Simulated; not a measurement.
# From LDA to G0W0: SnS2 (P6_3mc), part 2 of 2

Wanted: the gap of SnS2 (P6_3mc) with a many-body correction, and the time that it takes.

LDA, then G0W0 on it, plane waves, PAW. Known limits of the many-body steps: finite bands, screening cutoff and k mesh; no spin-orbit coupling in G0W0.

So far. Step 2 (Relaxation): The program's warnings for this run: band table not solved further. Step 3 (The LDA band structure): Over mesh and path the gap is 0.839 eV, from k = (0.033, 0.033, 0.000) to k = (0.500, 0.000, 0.000). The least direct gap found is 1.248 eV, at k = (0.500, 0.000, 0.000). The relaxed cell has a = 3.633, c = 11.430 Å (conventional setting).

In doubt: masses and optical values from hybrid runs of this build are listed as unsure (in some of the runs), which bears on the screening that GW takes from such a start.

### Step 4. One-shot GW

G0W0 replaces the xc potential by a self-energy built once from the orbitals of the start. Levels are corrected in the window of bands that the input names, at points of the mesh.

This step: G0W0 on LDA, plane waves, PAW.

The input, input.yaml:

```yaml
crystal:
  lattice:
    - [3.6329521129, 0.0, 0.0]
    - [-1.8164760564, 3.1462288205, 0.0]
    - [0.0, 0.0, 11.4301507373]
  atoms:
    - { symbol: Sn, position: [0.3333333333, 0.6666666667, 0.6251043855] }
    - { symbol: Sn, position: [0.6666666667, 0.3333333333, 0.1251043855] }
    - { symbol: S, position: [0.6666666667, 0.3333333333, 0.7532371345] }
    - { symbol: S, position: [0.3333333333, 0.6666666667, 0.2532371345] }
    - { symbol: S, position: [0.0, 0.0, -0.00333952] }
    - { symbol: S, position: [0.0, 0.0, 0.49666048] }
kpoints:
  mp_grid: { grid: [6, 6, 2] }
hamiltonian:
  xc: lda
scf:
  occupations: { method: fixed }
gw:
  n_empty_bands: 839
  ecut_chi: 200.0
  qp_bands: [v2, c2]
  qp_kpoints: band_edges
  screening: { model: contour_deformation }
```

The run is started by

```sh
$ dft run input.yaml --threads 3 --pin off --max-ram 92160MiB --backend cuda --events-out ev --progress --plain --runs-dir out --devices 1 --max-vram 13GiB
```

Numbers of over 12 decimals in the logs are rounded to 6 here.

The log of the run:

```text
GPUs: using 1 of 1 available (devices: 1).
[...]
GPU FFT provider: cuFFT
GPU libraries: cuBLAS 13.8.2, cuFFT 12.4.0, cuSOLVER 12.3.4
Crystal: 6 atoms, lattice volume = 130.648 Å³
Basis set: ecut = 420 eV, 2499 PW (Γ)
Bands: 32, of which v1, the nominal top of the filled ones, is band 26 counted from 1 (25 counted from 0)
Symmetry: 12 space group operations
[...]
k-points: 14 of 72
[...]
GPU buffer pool allocated for 50000 grid points (all kernels)
[...]
SCF iter   1: F=—  HF=-15239.608935 eV  |F-HF|=—  |Δ(HF+E_count)|=         —  Δρ=7.91e-3  dr2=8.35e-2  ethr=1.77e-3  ⟨swp⟩=4.1  Hψ=1650  notcnv=0  defer=56
[...]
SCF iter   7: F=-15239.583580 eV  HF=-15239.583580 eV  |F-HF|=3.87e-8  |Δ(HF+E_count)|=   9.74e-9  Δρ=4.50e-6  dr2=5.25e-8  ethr=1.92e-10  ⟨swp⟩=9.4  Hψ=1724  notcnv=0
SCF 1 converged in 7 iterations: F = -15239.583580 eV  dr2 = 5.25e-8
[...]
NSCF: frozen V_eff on 14 k-points, pencils in batches of 32, up to order 128
the band table was solved once the SCF had ended and its energy, with any forces and stress, was formed, with the checks that follow a solve (1822 applications of the Hamiltonian). They found nothing against the state; the energy, forces and stress were not computed again (output.eigenvalues in the input reference)
[...]
G₀W₀ screening: q 1/14
[... further progress lines ...]
SCF converged after 7 iterations
Free energy (F): -15239.583580 eV
[...]
Internal energy: -15239.583580 eV  (E = F + TS)
E sigma→0 (E₀):  -15239.583580 eV
Fermi energy:    6.978454 eV
[...]
--- Band table (eV; the first three rows and the last of 14) ---
  k-point 0: bands = [... 22 lower, 6.4243, 6.6213, 6.6213, 6.9785, 8.5697, 9.9365, 10.2209, 10.4249, ... 2 higher]
  k-point 1: bands = [... 22 lower, 6.5408, 6.5408, 6.5408, 6.5408, 9.4229, 9.4229, 10.3139, 10.3139, ... 2 higher]
  k-point 2: bands = [... 22 lower, 5.6658, 6.4506, 6.7610, 6.9382, 9.4693, 9.6820, 11.1318, 11.4145, ... 2 higher]
  k-point 13: bands = [... 22 lower, 5.9191, 5.9191, 5.9245, 5.9245, 9.1825, 9.1825, 12.7071, 12.7071, ... 2 higher]
--- G₀W₀: contour deformation, 7 samples at zero and on the imaginary axis and 1 off it, 72 q-points, 839 empty bands' worth ---
  eigenvalues of the whole cell's RPA ε∞ on this k-mesh (on a slab, of 1 + 4πα/V) = 7.8669, 9.5321, 9.5321; static W/v taken at q = 0 is 0.110585
  bands read: the sum over 865 bands ends inside a degenerate multiplet in 7 slots, whose members it reads at an even weight; the widest, k=1: bands 865 to 866 (counted from 1) at 1/2 each
  gw.qp_kpoints: band_edges: 11 of 14 stored k-points solved, in 1 pass; an edge of the gap read off the rows below is read off those points alone
    valence top: of the k-points left out ik 11 came nearest to being solved in a further pass, in band 26 (counted from 1, as in the quasiparticle table): it holds the edge there only if its correction is more favourable than any solved in that band by at least 0.510 eV; those differ by 0.070 eV
    conduction bottom: of the k-points left out ik 10 came nearest to being solved in a further pass, in band 27 (counted from 1, as in the quasiparticle table): it holds the edge there only if its correction is more favourable than any solved in that band by at least 1.010 eV; those differ by 0.092 eV
    ik  band        ε_KS         Σx   Σc(E_QP)       V_xc       Z   E_QP_lin       E_QP  E_QP is
     0    25      6.6213   -18.3970     1.6183   -16.2759  0.7343     6.1130     6.1186  root
     0    26      6.9785   -18.5136     1.8384   -16.1024  0.7343     6.3989     6.4057  root
     0    27      8.5697   -12.0572    -3.8254   -16.2544  0.7771     8.9430     8.9415  root
     0    28      9.9365   -12.1754    -4.2222   -16.7802  0.7552    10.3222    10.3190  root
     1    25      6.5408   -18.3576     1.6573   -16.1973  0.7332     6.0320     6.0378  root
     1    26      6.5408   -18.3576     1.6573   -16.1973  0.7332     6.0320     6.0378  root
     1    27      9.4229   -12.5015    -3.8821   -16.7211  0.7637     9.7623     9.7605  root
     1    28      9.4229   -12.5015    -3.8821   -16.7211  0.7637     9.7623     9.7605  root
     2    25      6.7610   -18.3870     1.6001   -16.2762  0.7357     6.2451     6.2504  root
     2    26      6.9382   -18.4089     1.8227   -16.0191  0.7340     6.3643     6.3711  root
     2    27      9.4693   -11.6711    -4.0666   -16.1189  0.7572     9.8533     9.8505  root
     2    28      9.6820   -11.9165    -4.1319   -16.4219  0.7516    10.0586    10.0555  root
     3    25      6.6178   -18.2930     1.6661   -16.1156  0.7337     6.1009     6.1066  root
     3    26      6.6178   -18.2930     1.6661   -16.1156  0.7337     6.1009     6.1066  root
     3    27      9.5847   -11.7456    -4.0975   -16.2200  0.7544     9.9645     9.9617  root
     3    28      9.5847   -11.7456    -4.0975   -16.2200  0.7544     9.9645     9.9617  root
     4    25      6.6376   -18.1429     1.8600   -15.7244  0.7316     6.0717     6.0792  root
     4    26      6.6610   -18.3773     1.6592   -16.1956  0.7344     6.1328     6.1386  root
     4    27      8.3654   -10.8665    -3.6775   -14.8804  0.7690     8.7032     8.7018  root
     4    28      8.8663   -10.6375    -3.9303   -14.9181  0.7654     9.2187     9.2167  root
     5    25      6.4455   -18.2099     1.7544   -15.9339  0.7311     5.9173     5.9238  root
     5    26      6.4455   -18.2099     1.7544   -15.9339  0.7311     5.9173     5.9238  root
     5    27      8.6753   -10.9459    -3.8026   -15.0872  0.7652     9.0157     9.0140  root
     5    28      8.6753   -10.9459    -3.8026   -15.0872  0.7652     9.0157     9.0140  root
     6    25      6.5033   -18.2342     1.9281   -15.7395  0.7298     5.9285     5.9367  root
     6    26      6.5786   -18.3806     1.6973   -16.1552  0.7334     6.0443     6.0505  root
     6    27      7.8252   -10.5812    -3.5198   -14.4144  0.7725     8.1396     8.1386  root
     6    28      8.3435   -10.7288    -3.7479   -14.8108  0.7690     8.6790     8.6776  root
     7    25      6.3382   -18.1910     1.8043   -15.8606  0.7293     5.8050     5.8122  root
     7    26      6.3382   -18.1910     1.8043   -15.8606  0.7293     5.8050     5.8122  root
     7    27      8.2847   -11.2114    -3.5593   -15.0600  0.7661     8.5750     8.5740  root
     7    28      8.2847   -11.2114    -3.5593   -15.0600  0.7661     8.5750     8.5740  root
     8    25      6.0883   -17.8055     1.8878   -15.4009  0.7245     5.5637     5.5716  root
     8    26      6.7973   -18.2898     1.8330   -15.8963  0.7327     6.2299     6.2369  root
     8    27      9.2725   -11.7192    -3.9569   -16.0433  0.7541     9.6422     9.6397  root
     8    28      9.6967   -11.8531    -4.1946   -16.4198  0.7440    10.0722    10.0688  root
     9    25      6.6767   -18.3068     1.8226   -15.9310  0.7322     6.1166     6.1236  root
     9    26      6.6767   -18.3068     1.8226   -15.9310  0.7322     6.1166     6.1236  root
     9    27      9.4937   -11.8177    -4.0811   -16.2694  0.7489     9.8673     9.8643  root
     9    28      9.4937   -11.8177    -4.0811   -16.2694  0.7489     9.8673     9.8643  root
    12    25      5.7740   -17.4591     2.1231   -14.8118  0.7151     5.2398     5.2499  root
    12    26      6.5831   -18.2943     1.8533   -15.8838  0.7306     6.0186     6.0260  root
    12    27      9.3950   -11.6289    -4.0408   -16.0236  0.7477     9.7514     9.7488  root
    12    28      9.3950   -11.6289    -4.0408   -16.0236  0.7477     9.7514     9.7488  root
```

Run time: 1.8 min. Hardware: 1 × NVIDIA H100 80GB HBM3 (shared by 6 runs) with 3 threads of AMD EPYC 7R13 (Zen 3), shared host; peak memory 3.2 GiB; 3.1 min of CPU time.

Numbers from this step:

```
bands summed                                    : 865
RPA ε∞ on this mesh (eigenvalues)               : 7.867, 9.532, 9.532
plane waves in the screening matrix             : 837
q-points in the mesh                            : 72
G0W0 gap over the corrected points              : 1.733 eV
k of the valence top                            : 0, 0, 0
k of the conduction bottom                      : 0, -0.5, 0
starting gap on the mesh                        : 0.8468 eV
Z at the valence top                            : 0.7343
Z at the conduction bottom                      : 0.7725
least direct G0W0 gap over the corrected points : 2.088 eV
```

Over 11 of 14 irreducible mesh points the G0W0 gap is 1.733 eV, from k = Γ to k = (0.000, -0.500, 0.000). The LDA gap of this run on the mesh is 0.847 eV. The two states that bound the G0W0 gap lie that far apart at the start, so the correction of the gap is 1.733 − 0.847 = +0.886 eV. The start of this run differs from the step before in mesh (12×12×2 and 6×6×2).

Labels follow the order of the start: v1 is the top filled band, c1 the lowest empty one; levels that stay degenerate share a row, the window can cut a multiplet, doubted levels are not marked in this list, bands outside the window were not corrected, and the list may be a part of the corrected levels. Levels before and after the correction, in eV, zero at the valence-band top of each column:

|  | conduction bottom | valence top |
| --- | --- | --- |
| Kohn-Sham | 0.85 | 0.00 |
| G0W0 | 1.73 | 0.00 |

|  | level | occupation | energy (eV) |
| --- | --- | --- | --- |
| Kohn-Sham | Γ v2 | 2 | -0.357 |
| Kohn-Sham | Γ v1 | 2 | 0.000 |
| Kohn-Sham | Γ c1 | 0 | 1.591 |
| Kohn-Sham | Γ c2 | 0 | 2.958 |
| Kohn-Sham | (0 -0.5 0) v2 | 2 | -0.475 |
| Kohn-Sham | (0 -0.5 0) v1 | 2 | -0.400 |
| Kohn-Sham | (0 -0.5 0) c1 | 0 | 0.847 |
| Kohn-Sham | (0 -0.5 0) c2 | 0 | 1.365 |
| G0W0 | Γ v2 | 2 | -0.287 |
| G0W0 | Γ v1 | 2 | 0.000 |
| G0W0 | Γ c1 | 0 | 2.536 |
| G0W0 | Γ c2 | 0 | 3.913 |
| G0W0 | (0 -0.5 0) v2 | 2 | -0.469 |
| G0W0 | (0 -0.5 0) v1 | 2 | -0.355 |
| G0W0 | (0 -0.5 0) c1 | 0 | 1.733 |
| G0W0 | (0 -0.5 0) c2 | 0 | 2.272 |

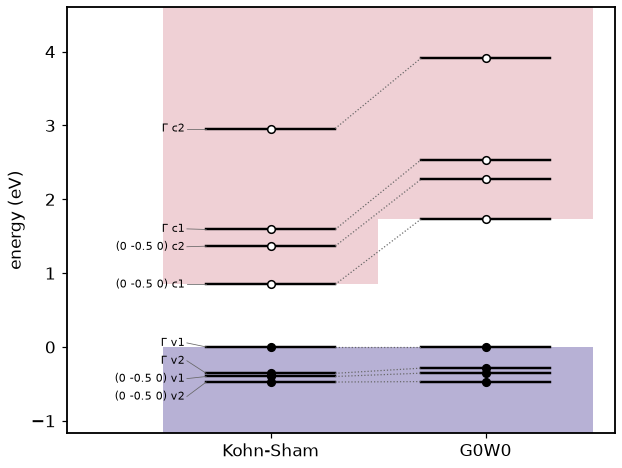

Levels before and after the correction. Shaded: valence and conduction bands. Filled marks are occupied levels, open marks empty ones.

The parts of the quasiparticle energy for the two states that bound the G0W0 gap, in eV on the run's own scale (QP = start + Σx + Σc − Vxc, with Σc at the quasiparticle energy):

| edge | k | band | start | Σx | Σc | Vxc | Z | QP |
| --- | --- | --- | --- | --- | --- | --- | --- | --- |
| valence top | Γ | 26 | 6.979 | −18.514 | 1.838 | −16.102 | 0.734 | 6.406 |
| conduction bottom | (0.000, -0.500, 0.000) | 27 | 7.825 | −10.581 | −3.520 | −14.414 | 0.772 | 8.139 |

### Step 5. Spin-orbit coupling

This run has two-component orbitals with spin-orbit coupling.

This step: DFT, LDA with spin-orbit coupling, plane waves, PAW.

input.yaml, the sections that differ from step 4:

```yaml
kpoints:
  mp_grid: { grid: [12, 12, 2] }
  band_path:
    path:
      - [0.0, 0.0, 0.0]
      - [0.5, 0.0, 0.0]
      - [0.33333333, 0.33333333, 0.0]
      - [0.0, 0.0, 0.5]
      - [0.5, 0.0, 0.5]
      - [0.33333333, 0.33333333, 0.5]
      - [0.033333333, 0.033333333, 0.0]
    npoints: 1
scf:
  occupations: { method: fermi_dirac, width: 0.02 }
  n_extra_bands: 12
magnetization:
  noncollinear: true
  spin_orbit: true
output:
  eigenvalues: true
# crystal, hamiltonian: as in step 4
# gw: removed
```

The log of the run:

```text
[...]
GPUs: using 1 of 1 available (devices: 1).
[...]
non-collinear run that drives no moment, with spin-orbit: no starting moment large enough to seed its density (crystal.atoms[].spin), no starting occupations that ask for one, no magnetisation constraint and no magnetic field, so the semilocal B_xc is pinned to zero
[...]
GPU FFT provider: cuFFT
GPU libraries: cuBLAS 13.8.2, cuFFT 12.4.0, cuSOLVER 12.3.4
Crystal: 6 atoms, lattice volume = 130.648 Å³
Basis set: ecut = 420 eV, 2499 PW (Γ)
Bands: 64, of which v1, the nominal top of the filled ones, is band 52 counted from 1 (51 counted from 0)
Symmetry: 12 space group operations + 12 with time reversal
[...]
k-points: 38 of 288
Projection manifold: j_resolved (fully-relativistic pseudo-atomic orbitals)
[...]
GPU buffer pool allocated for 50000 grid points (all kernels)
[...]
SCF iter   1: F=—  HF=-15244.261561 eV  |F-HF|=—  |Δ(HF+E_count)|=         —  Δρ=3.31e-2  dr2=1.75e0  dr2_m=0.00e0 (ungated)  ethr=3.10e-3  |M|=0.00e0 ∫|m|=0.00e0 μB  |m|>n=0.0e0 m-floor=0.0e0 τ_xc=0.0e0  β_m=0.30  ⟨swp⟩=7.3  Hψ=11803  notcnv=0  defer=1
[...]
spin=Noncollinear: Resta preconditioning applied to the charge; magnetization (m_x, m_y, m_z) channels mix plain (no charge-response kernel on spin).
SCF iter   2: F=—  HF=-15243.944655 eV  |F-HF|=—  |Δ(HF+E_count)|=   3.17e-1  Δρ=2.30e-2  dr2=7.59e-1  dr2_m=0.00e0 (ungated)  ethr=3.10e-3  |M|=0.00e0 ∫|m|=0.00e0 μB  |m|>n=0.0e0 m-floor=0.0e0 τ_xc=0.0e0  β_m=0.61  ⟨swp⟩=1.1  Hψ=2828  notcnv=0  defer=37
[...]
SCF iter   8: F=-15243.716387 eV  HF=-15243.716387 eV  |F-HF|=1.81e-8  |Δ(HF+E_count)|=   3.90e-7  Δρ=5.02e-6  dr2=4.03e-8  dr2_m=0.00e0 (ungated)  ethr=1.92e-10  |M|=0.00e0 ∫|m|=0.00e0 μB  |m|>n=0.0e0 m-floor=0.0e0 τ_xc=0.0e0  ⟨swp⟩=9.8  Hψ=9459  notcnv=0
SCF 1 converged in 8 iterations: F = -15243.716387 eV  dr2 = 4.03e-8
[...]
SCF converged after 8 iterations
Magnetization: |M| = 0.0000 μB,  M = (+0.0000, +0.0000, +0.0000) μB
Absolute magnetization: 0.0000 μB (∫|m|)
  site 0: m = (+0.0000, +0.0000, +0.0000) μB, |m| = 0.0000 μB  (R = 1.06 Å)
  site 1: m = (+0.0000, +0.0000, +0.0000) μB, |m| = 0.0000 μB  (R = 1.06 Å)
  site 2: m = (+0.0000, +0.0000, +0.0000) μB, |m| = 0.0000 μB  (R = 1.06 Å)
  site 3: m = (+0.0000, +0.0000, +0.0000) μB, |m| = 0.0000 μB  (R = 1.06 Å)
  site 4: m = (+0.0000, +0.0000, +0.0000) μB, |m| = 0.0000 μB  (R = 1.06 Å)
  site 5: m = (+0.0000, +0.0000, +0.0000) μB, |m| = 0.0000 μB  (R = 1.06 Å)
Free energy (F): -15243.716387 eV
[...]
Internal energy: -15243.716387 eV  (E = F + TS)
E sigma→0 (E₀):  -15243.716387 eV
Fermi energy:    7.419180 eV
[...]
--- Band table (eV; the first three rows and the last of 38) ---
  k-point 0: bands = [... 48 lower, 6.6406, 6.6406, 6.9805, 6.9805, 8.5717, 8.5717, 9.9384, 9.9384, ... 8 higher]
  k-point 1: bands = [... 48 lower, 6.5628, 6.5628, 6.5628, 6.5628, 9.4236, 9.4236, 9.4236, 9.4236, ... 8 higher]
  k-point 2: bands = [... 48 lower, 6.7009, 6.7011, 6.9846, 6.9876, 9.0756, 9.0774, 9.8964, 9.9053, ... 8 higher]
  k-point 37: bands = [... 48 lower, 5.9251, 5.9251, 5.9277, 5.9277, 9.1769, 9.1769, 9.1870, 9.1870, ... 8 higher]
```

Wall time 9.1 s (1 × NVIDIA H100 80GB HBM3 (shared by 6 runs) with 3 threads); peak memory 0.94 GiB; 19 s of CPU time.

This step gave:

- gap: 0.8380 eV
- valence top at: k = (0.033, 0.033, 0.000)
- conduction bottom at: M
- least direct gap: 1.247 eV

Over mesh and listed points the gap is 0.838 eV, from k = (0.033, 0.033, 0.000) to k = (0.500, 0.000, 0.000). The least direct gap found is 1.247 eV, at k = (0.500, 0.000, 0.000). LDA+SOC against LDA: 0.838 − 0.839 = −0.001 eV, with the same mesh, set of files (read in its fully relativistic form for the spin-orbit run) and cutoff, and both edges at the same k points. The spin-orbit run sees mesh and listed points alone, so its gap is an upper bound: the coupling can move an edge off these points, the more so as this crystal has no centre of inversion, and the change over the zone, its sign included where it is small, is not known.

### Step 6. Side by side

Each gap is the least one over the points named; times are wall times on shared hosts, not benchmarks. A G0W0 time includes the run's own self-consistent start. Runs with listed points see these and the mesh alone, so an edge that moves elsewhere is missed. Rows marked * are further runs, not shown as steps, whose inputs differ from the G0W0 step on the same start in the columns given; solver thresholds can differ too. Symmetry makes (0.500, 0.000, 0.000) and (0.000, -0.500, 0.000) one point.

| level | mesh | files, cutoff | bands summed, screening | points | gap (eV) | valence top | conduction bottom | least direct gap (eV) | time |
| --- | --- | --- | --- | --- | --- | --- | --- | --- | --- |
| LDA | 12×12×2 | soft_2 PAW, 420 eV | - | mesh and path | 0.839 | (0.033, 0.033, 0.000) | (0.500, 0.000, 0.000) | 1.248 | 7.4 s |
| LDA+SOC | 12×12×2 | soft_2 PAW, 420 eV | - | mesh and listed points | 0.838 | (0.033, 0.033, 0.000) | (0.500, 0.000, 0.000) | 1.247 | 9.1 s |
| G0W0@LDA* | 6×6×2 | soft_2 PAW, 420 eV | 163, 60 eV | 11 of 14 irreducible mesh points | 1.662 | Γ | (0.000, -0.500, 0.000) | 2.054 | 16 s |
| G0W0@LDA* | 6×6×2 | soft_2 PAW, 420 eV | 415, 120 eV | 11 of 14 irreducible mesh points | 1.721 | Γ | (0.000, -0.500, 0.000) | 2.086 | 31 s |
| G0W0@LDA | 6×6×2 | soft_2 PAW, 420 eV | 865, 200 eV | 11 of 14 irreducible mesh points | 1.733 | Γ | (0.000, -0.500, 0.000) | 2.088 | 1.8 min |
| G0W0@LDA* | 6×6×2 | soft_2 PAW, 420 eV | 415, 120 eV, plasmon pole | 11 of 14 irreducible mesh points | 1.746 | Γ | (0.000, -0.500, 0.000) | 2.123 | 39 s |

### Step 7. What came out

```json
{
  "LDA gap over mesh and path": "0.839 eV, from k = (0.033, 0.033, 0.000) to k = (0.500, 0.000, 0.000)",
  "G0W0@LDA gap over 11 of 14 irreducible mesh points": "1.733 eV, from k = Γ to k = (0.000, -0.500, 0.000)",
  "LDA+SOC gap over mesh and listed points": "0.838 eV",
  "estimated limit in bands and cutoff, on this mesh": "1.744 eV",
  "GW settings": "6×6×2 mesh, 839 empty bands, screening to 200 eV",
  "known limits": "finite bands, screening cutoff and k mesh; no spin-orbit coupling in G0W0"
}
```

**Reading.** Over 11 of 14 irreducible mesh points the G0W0 gap is 1.733 eV, from k = Γ to k = (0.000, -0.500, 0.000). The LDA gap of this run on the mesh is 0.847 eV. The two states that bound the G0W0 gap lie that far apart at the start, so the correction of the gap is 1.733 − 0.847 = +0.886 eV. The valence state moves by 6.406 − 6.979 = −0.573 eV and the conduction state by 8.139 − 7.825 = +0.314 eV, on the run's own scale; with 163 bands the edge states move by +0.007 and +0.823 eV, so the split between the edges depends on the bands and cutoff. Over mesh and path, LDA puts the valence top at k = (0.033, 0.033, 0.000), where no G0W0 correction was computed. The G0W0 gap over the whole zone is therefore not known from this run; at its settings it can only be equal to or under the 1.733 eV found, and no correction is carried over from another point. For the start itself the gap is 0.839 eV over mesh and path and 0.847 eV on the mesh of the G0W0 run, in runs that differ in mesh (12×12×2 and 6×6×2). From 163 bands and 60 eV to 865 bands and 200 eV the gap moves by 1.733 − 1.662 = +0.071 eV (rung by rung 1.662, 1.721, 1.733 eV); bands and screening cutoff rise together, so their parts are not told apart. A line in one over the bands through the two highest rungs gives 1.733 + (1.733 − 1.721) × 415 / (865 − 415) = 1.744 eV, and through the pair below 1.721 + (1.721 − 1.662) × 163 / (415 − 163) = 1.759 eV. The two agree within 0.03 eV and the same two states bound the gap in each rung, so 1.744 eV is taken as an estimate of the limit on this mesh. With the plasmon pole model in place of the contour deformation model and all else as in the G0W0@LDA row with 415 bands, the gap differs by 1.746 − 1.721 = +0.025 eV. G0W0 on other starts in this series, not shown as steps and not all at these settings: 2.215 eV on HSE06 (6×6×2, soft_2 PAW, 415 bands, 120 eV) and 2.390 eV on PBE0 (6×6×2, soft_2 PAW, 415 bands, 120 eV). LDA+SOC against LDA: 0.838 − 0.839 = −0.001 eV, with the same mesh, set of files (read in its fully relativistic form for the spin-orbit run) and cutoff, and both edges at the same k points. The spin-orbit run sees mesh and listed points alone, so its gap is an upper bound: the coupling can move an edge off these points, the more so as this crystal has no centre of inversion, and the change over the zone, its sign included where it is small, is not known. What spin-orbit coupling does to the G0W0 levels was not computed, so no sum with the G0W0 gap is formed. The G0W0 runs are scalar-relativistic. No pair of G0W0 runs that differ in the mesh alone is shown (6×6×2 is a supercell whose nearest images lie 22 Å apart), so the error from the mesh is not known here. G0W0@LDA runs of this series with other atomic data on the same mesh, not shown as steps, give 1.729 eV (hard PAW, 640 eV, 423 bands, screening to 120 eV; the table's row with the same empty bands and screening cutoff has 1.721 eV); where bands and cutoffs differ too, the part of the files is not isolated.

[Paths, hosts, dates, memory and timing lines, banners, echoed tables and standing remarks are left out of the program output.]

[Logs are printed without paths, hosts, clocks, repeated set-up lines and the standing remarks that a program may print on its own settings, such as how far it seeks lower states.]

[Runs of the session that timed out or met a known fault of the program may be left out.]

[Cells called generated may have been cut or substituted from an entry of the Crystallography Open Database or the Materials Project.]

[Hosts, paths, dates, database ids (printed as entryN), source tags and the programs' standing remarks are cut or masked in the printed files.]

[Where an RPA ε∞ is given, it is that of the G0W0 mesh and is not shown converged in it. Names of k-points follow the symmetry that the program found, which can be lower than the space group named. Band edges on a path are those of the sampled points; other points can move an edge, and change direct to indirect where valleys lie close.]

[Hybrid gaps are those of their k-mesh and are not shown converged in it.]
